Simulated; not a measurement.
Geometry relaxation of BH5O3 (part 1 of 2)

BH5O3, SMILES [H][H].OB(O)O, computed with RKS PBE-D4/def2-SVP.

Figures and captions count atoms from 1; the log counts them from 0 in places.

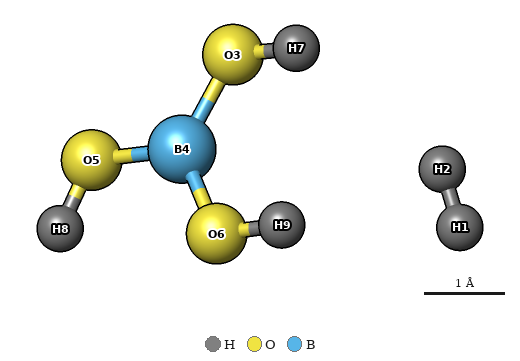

Figure 1. The input geometry (ball-and-stick view, seen on its broad side; atoms are numbered from 1 in the order of the input). Bond lengths as drawn: B–O 1.35 to 1.37 Å, H–H 0.78 Å and H–O 0.96 Å.

The input
```yaml
crystal:
  periodic: [false, false, false]
  atoms:
    - {symbol: H, position_ang: [-0.389500, -0.209900, -2.794800]}
    - {symbol: H, position_ang: [-0.207700, 0.481800, -2.488600]}
    - {symbol: O, position_ang: [0.583500, 1.228100, 0.437100]}
    - {symbol: B, position_ang: [-0.031000, 0.108500, 0.900000]}
    - {symbol: O, position_ang: [-0.951900, 0.256300, 1.874500]}
    - {symbol: O, position_ang: [0.231200, -1.156200, 0.436400]}
    - {symbol: H, position_ang: [1.242000, 1.099800, -0.243900]}
    - {symbol: H, position_ang: [-1.346800, -0.570700, 2.149000]}
    - {symbol: H, position_ang: [0.870200, -1.237800, -0.269800]}
basis:
  gaussian: {orbitals: def2-SVP}
hamiltonian: {xc: pbe, dispersion: d4}
relax: {f_tol: 0.03, max_steps: 250}
```

Hardware: 4 threads of Arm Neoverse V1, 23 GiB of memory available, shared host.

Command:
```bash
dft run in.yaml --threads 4 --pin off --events-out ev --progress --plain --max-ram 9574MiB
```

The program's output
```
Functional definition: PBE
  name "PBE"
  cite "Perdew, Burke & Ernzerhof, Phys. Rev. Lett. 77, 3865 (1996) doi:10.1103/PhysRevLett.77.3865"
  parent pbe
  parameter kappa = 0.804
  parameter beta = 0.06672455060314922
  exchange = pbe_x(kappa = kappa, mu = beta*pi^2/3)
  correlation = pbe_c(beta = beta)
873 factors; their error is unknown
mean field evaluation 1: about -6878.0215 eV, gradient 8.1e1 eV
mean field evaluation 2: about -6855.6015 eV, gradient 1.4e2 eV
mean field evaluation 4: about -6889.1390 eV, gradient 7.9e0 eV
mean field evaluation 8: about -6889.2455 eV, gradient 7.4e-2 eV
mean field evaluation 16: about -6889.2215 eV, gradient 2.6e-5 eV
mean field -6889.22145359 eV, -253.1742187374 hartree, gradient 2.6e-5 eV, S^2 0.000000; 0 other end points of the search recorded, 0 dependent functions left out
the calculation of the forces begins
reference -6889.22148483 eV, -253.1742198853 hartree; 17, 17 occupied and 64, 64 virtual orbitals, 873 factors
relax step   1: F+E_penalty+E_count = -6889.32463517 eV  Δ(F+E_penalty+E_count) = +0.000e0 eV  max|allowed force component| = 1.038e0 eV/Å  Δτ_max = 0.0000 Å  (25 SCF iters, accepted)
these checks for a lower state are left out or cut short: starts, cluster_reference, orbital_swaps, neighbouring_geometries, increment
873 factors; their error is unknown
mean field -6889.26735677 eV, -253.1759056482 hartree, gradient 1.9e-5 eV, S^2 0.000000; 0 other end points of the search recorded, 0 dependent functions left out
[... from here on the field's lines of each further geometry are left out, up to the last ...]
relax step   2: F+E_penalty+E_count = -6889.37355060 eV  Δ(F+E_penalty+E_count) = -4.892e-2 eV  max|allowed force component| = 4.960e-1 eV/Å  Δτ_max = 0.1934 Å  (26 SCF iters, accepted)
relax step   3: F+E_penalty+E_count = -6889.38673469 eV  Δ(F+E_penalty+E_count) = -1.318e-2 eV  max|allowed force component| = 1.344e-1 eV/Å  Δτ_max = 0.1579 Å  (28 SCF iters, accepted)
relax step   4: F+E_penalty+E_count = -6889.39465247 eV  Δ(F+E_penalty+E_count) = -7.918e-3 eV  max|allowed force component| = 1.005e-1 eV/Å  Δτ_max = 0.1191 Å  (27 SCF iters, accepted)
relax step   5: F+E_penalty+E_count = -6889.35785398 eV  Δ(F+E_penalty+E_count) = +3.680e-2 eV  max|allowed force component| = 1.174e0 eV/Å  Δτ_max = 0.1632 Å  (26 SCF iters, rejected (line search))
relax step   6: F+E_penalty+E_count = -6889.39975392 eV  Δ(F+E_penalty+E_count) = -5.101e-3 eV  max|allowed force component| = 5.806e-2 eV/Å  Δτ_max = 0.0814 Å  (26 SCF iters, accepted)
relax step   7: F+E_penalty+E_count = -6889.39723641 eV  Δ(F+E_penalty+E_count) = +2.518e-3 eV  max|allowed force component| = 4.861e-1 eV/Å  Δτ_max = 0.0976 Å  (25 SCF iters, rejected (line search))
relax step   8: F+E_penalty+E_count = -6889.40176436 eV  Δ(F+E_penalty+E_count) = -2.010e-3 eV  max|allowed force component| = 4.985e-2 eV/Å  Δτ_max = 0.0488 Å  (25 SCF iters, accepted)
relax step   9: F+E_penalty+E_count = -6889.40323610 eV  Δ(F+E_penalty+E_count) = -1.472e-3 eV  max|allowed force component| = 1.037e-1 eV/Å  Δτ_max = 0.0485 Å  (26 SCF iters, accepted)
relax step  10: F+E_penalty+E_count = -6889.40522769 eV  Δ(F+E_penalty+E_count) = -1.992e-3 eV  max|allowed force component| = 9.767e-3 eV/Å  Δτ_max = 0.0739 Å  (25 SCF iters, accepted)
relax step  11: F+E_penalty+E_count = -6889.40613197 eV  Δ(F+E_penalty+E_count) = -9.043e-4 eV  max|allowed force component| = 1.123e-1 eV/Å  Δτ_max = 0.1124 Å  (26 SCF iters, accepted)
relax step  12: F+E_penalty+E_count = -6889.40659081 eV  Δ(F+E_penalty+E_count) = -4.588e-4 eV  max|allowed force component| = 8.079e-2 eV/Å  Δτ_max = 0.0320 Å  (25 SCF iters, accepted)
relax step  13: F+E_penalty+E_count = -6889.40699496 eV  Δ(F+E_penalty+E_count) = -4.041e-4 eV  max|allowed force component| = 3.311e-2 eV/Å  Δτ_max = 0.0268 Å  (25 SCF iters, accepted)
relax step  14: F+E_penalty+E_count = -6889.40725479 eV  Δ(F+E_penalty+E_count) = -2.598e-4 eV  max|allowed force component| = 3.058e-2 eV/Å  Δτ_max = 0.0546 Å  (25 SCF iters, accepted)
relax step  15: F+E_penalty+E_count = -6889.40741883 eV  Δ(F+E_penalty+E_count) = -1.640e-4 eV  max|allowed force component| = 5.612e-2 eV/Å  Δτ_max = 0.0703 Å  (26 SCF iters, accepted)
relax step  16: F+E_penalty+E_count = -6889.40752433 eV  Δ(F+E_penalty+E_count) = -1.055e-4 eV  max|allowed force component| = 4.858e-2 eV/Å  Δτ_max = 0.0183 Å  (26 SCF iters, accepted)
relax step  17: F+E_penalty+E_count = -6889.40771058 eV  Δ(F+E_penalty+E_count) = -1.862e-4 eV  max|allowed force component| = 2.606e-2 eV/Å  Δτ_max = 0.0382 Å  (25 SCF iters, accepted)
relax step  18: F+E_penalty+E_count = -6889.40785725 eV  Δ(F+E_penalty+E_count) = -1.467e-4 eV  max|allowed force component| = 3.900e-2 eV/Å  Δτ_max = 0.0681 Å  (27 SCF iters, accepted)
the calculation of the forces begins
reference -6889.30420145 eV, -253.1772596652 hartree; 17, 17 occupied and 64, 64 virtual orbitals, 873 factors
relax step  19: F+E_penalty+E_count = -6889.40792157 eV  Δ(F+E_penalty+E_count) = -6.433e-5 eV  max|allowed force component| = 2.770e-2 eV/Å  Δτ_max = 0.0123 Å  (26 SCF iters, accepted)
873 factors; their error is unknown
mean field evaluation 160: about -6889.3042 eV, gradient 6.7e-5 eV
```

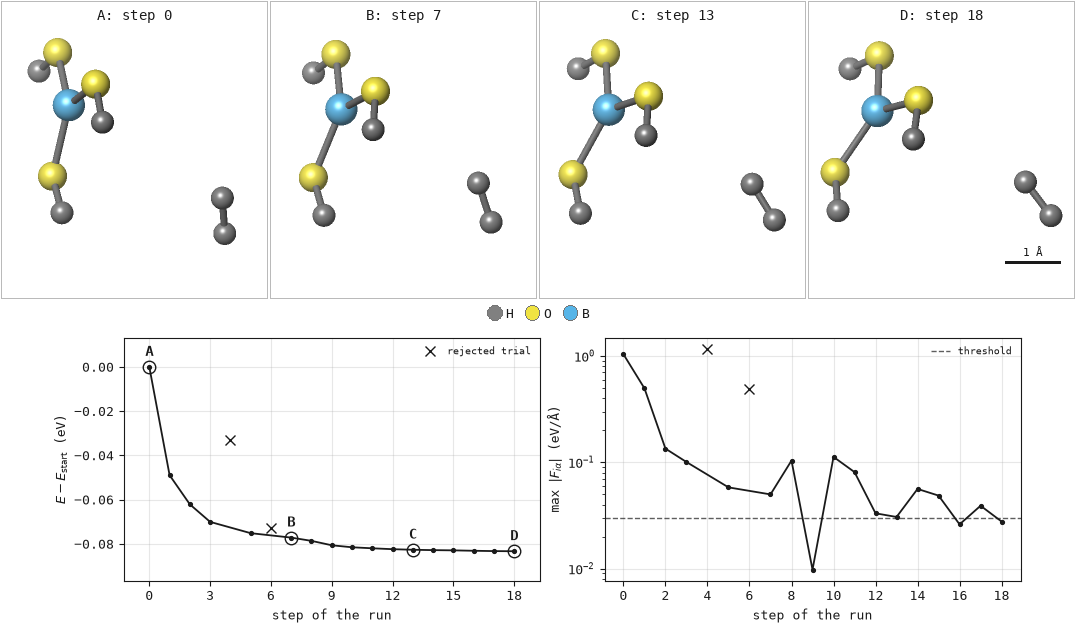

Figure 2. Frames of the relaxation (ball-and-stick view, seen at a tilt) above the curves, on which the letters mark them (the first geometry is step 0 here and step 1 in the log).

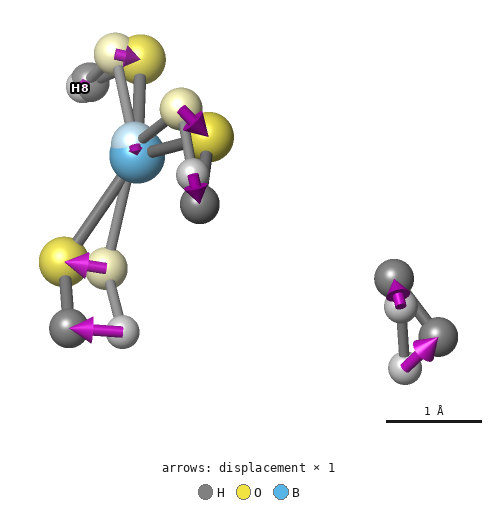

Figure 3. Start (faint) and end (solid) with the displacements as pink arrows, at true length (ball-and-stick view, seen at a tilt). The two geometries are laid on each other by the best rigid fit. The energy falls by 0.083 eV in 18 geometry steps. Largest force component: 1 eV/Å at the start, 0.028 eV/Å at the end. The line search rejected the trial steps at points 4, 6 (counted from 0) and went back. H9 moves most after the best rigid fit: 0.57 Å. Largest moves by element: H 0.57 Å, O 0.45 Å, B 0.11 Å. Distances before and after: O3–B4 1.358 → 1.381 Å, B4–O5 1.349 → 1.371 Å, O3–H7 0.956 → 0.971 Å, B4–O6 1.372 → 1.385 Å. Among the angles that change: B4–O5–H8 113.2° → 110.1°, B4–O6–H9 117.1° → 114.6°, B4–O3–H7 116.3° → 113.9°. (Atoms are counted from 1 in the order of the input.)

```
mean field -6889.30417022 eV, -253.1772585173 hartree, gradient 1.6e-5 eV, S^2 0.000000; 1 other end points of the search recorded, 0 dependent functions left out
the calculation of the forces begins
reference -6889.30420145 eV, -253.1772596652 hartree; 17, 17 occupied and 64, 64 virtual orbitals, 873 factors
Total energy: -6889.40795281 eV, -253.1810724573 hartree
Atom 0 at    -0.461358     0.355267    -2.927297 Å, force     0.000168     0.003385     0.007562 eV/Å
Atom 1 at    -0.385677     0.619731    -2.208073 Å, force    -0.000878    -0.003357    -0.008968 eV/Å
Atom 2 at     0.462001     1.070868     0.075092 Å, force     0.008436    -0.010119    -0.004531 eV/Å
Atom 3 at    -0.028975     0.016754     0.820617 Å, force     0.003267    -0.002279     0.015106 eV/Å
Atom 4 at    -1.079315     0.303963     1.652896 Å, force     0.025747    -0.019546    -0.023606 eV/Å
Atom 5 at     0.455377    -1.280753     0.787283 Å, force     0.007198     0.012546    -0.020533 eV/Å
Atom 6 at     1.241252     0.845796    -0.458173 Å, force    -0.012480     0.006213     0.005374 eV/Å
Atom 7 at    -1.372241    -0.501505     2.112752 Å, force    -0.003755     0.002702     0.003178 eV/Å
Atom 8 at     1.168937    -1.430221     0.144804 Å, force    -0.027702     0.010455     0.026419 eV/Å
Dipole moment:     0.416498    -0.406664    -0.192454 e Å
```

Trajectory as extended XYZ (Å, eV, eV/Å), 19 frames, from step=1 to step=19
```
9
Properties=species:S:1:pos:R:3:forces:R:3 step=1 energy=-6889.32463
H    -0.3895   -0.2099   -2.7948    0.0911   0.2766   0.1323
H    -0.2077    0.4818   -2.4886   -0.0811  -0.2672  -0.0838
O     0.5835    1.2281    0.4371   -0.1999   1.0377   0.2832
B    -0.0310    0.1085    0.9000    0.3225  -0.4830  -0.3913
O    -0.9519    0.2563    1.8745   -0.3451   0.9744   0.5111
O     0.2312   -1.1562    0.4364   -0.4764  -0.7075   0.4113
H     1.2420    1.0998   -0.2439    0.4405  -0.1882  -0.4558
H    -1.3468   -0.5707    2.1490   -0.2371  -0.6894   0.1282
H     0.8702   -1.2378   -0.2698    0.4855   0.0468  -0.5351
9
Properties=species:S:1:pos:R:3:forces:R:3 step=2 energy=-6889.37355
H    -0.3483   -0.1957   -2.6108    0.0200   0.0096  -0.0072
H    -0.1849    0.4863   -2.2966   -0.0217   0.0029   0.0241
O     0.5608    1.2377    0.3590   -0.0732   0.4960   0.0837
B    -0.0387    0.1051    0.8444    0.1971  -0.3403  -0.2613
O    -0.9641    0.2686    1.8285   -0.1940   0.4140   0.2673
O     0.2281   -1.1749    0.3998   -0.1644  -0.3215   0.1767
H     1.2294    1.0991   -0.3233    0.1205  -0.1288  -0.1110
H    -1.3512   -0.5695    2.1175   -0.0127  -0.2222  -0.0265
H     0.8689   -1.2568   -0.3186    0.1283   0.0903  -0.1458
9
Properties=species:S:1:pos:R:3:forces:R:3 step=3 energy=-6889.38674
H    -0.3160   -0.1398   -2.4938    0.0156   0.0232  -0.0413
H    -0.1974    0.5364   -2.1473   -0.0367  -0.0287   0.0080
O     0.5219    1.2303    0.2589    0.0201  -0.0228  -0.0137
B    -0.0460    0.0905    0.7956    0.0672  -0.1344  -0.0591
O    -0.9874    0.2876    1.7729   -0.0135  -0.0146   0.0166
O     0.2572   -1.2124    0.4224   -0.0087   0.0901   0.0422
H     1.2183    1.0635   -0.3982   -0.0742  -0.0426   0.0920
H    -1.3491   -0.5587    2.0925    0.0775   0.0624  -0.0906
H     0.8985   -1.2976   -0.3030   -0.0473   0.0675   0.0460
9
Properties=species:S:1:pos:R:3:forces:R:3 step=4 energy=-6889.39465
H    -0.3697   -0.1201   -2.5685   -0.0053  -0.0173  -0.0524
H    -0.3083    0.5063   -2.1291    0.0098   0.0227   0.0490
O     0.5462    1.2284    0.2606   -0.0261  -0.0583   0.0654
B    -0.0274    0.0916    0.7981   -0.1005   0.0352  -0.0115
O    -1.0115    0.2976    1.7326    0.0766  -0.0291  -0.0197
O     0.2935   -1.2108    0.4514    0.0542   0.0323   0.0302
H     1.3035    1.0467   -0.3167    0.0177  -0.0115  -0.0486
H    -1.3702   -0.5539    2.0380    0.0007   0.0176  -0.0310
H     0.9439   -1.2860   -0.2664   -0.0270   0.0084   0.0186
```
